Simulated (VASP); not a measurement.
# TiO₂: electron bands, by element

Rutile (TiO₂), tetragonal, space group P4₂/mnm (No. 136); a = 4.554 Å and c = 2.922 Å. Computed with LDA in VASP (5 × 5 × 8 k-points). The size of the dots shows how much of each state lies on each element, as shares of the weight projected on atoms.

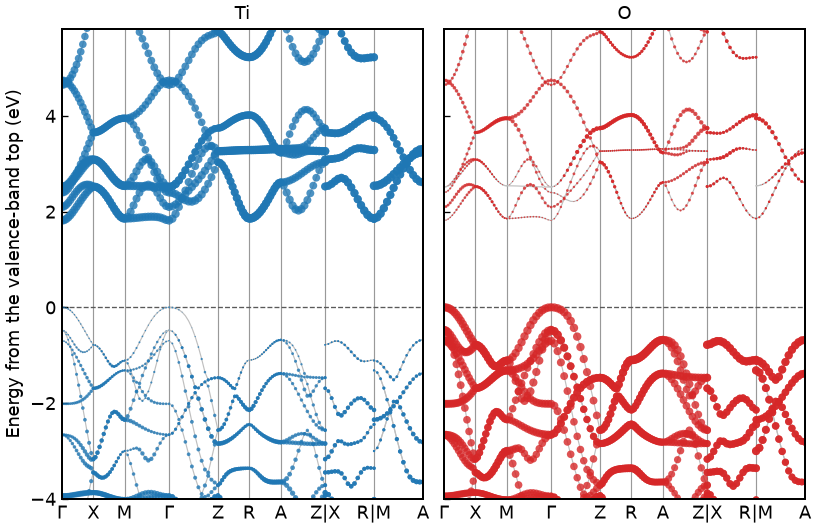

At the valence-band top, at Γ, 95 % of the weight lies on O and 5 % on Ti. At the conduction-band bottom, at Γ, 98 % of the weight lies on Ti and 2 % on O. Both band edges lie at Γ on this path. The gap is 1.81 eV and direct on this path, to within 0.01 eV. LDA as a rule gives too small a gap, so the measured one is probably larger.

The run (VASP, SCF and bands, LDA, TiO2, 6 atoms, k-mesh 5×5×8, cutoff 520 eV) took 28 s on 4 MPI ranks of Intel Xeon 6975P-C (Granite Rapids), shared host.
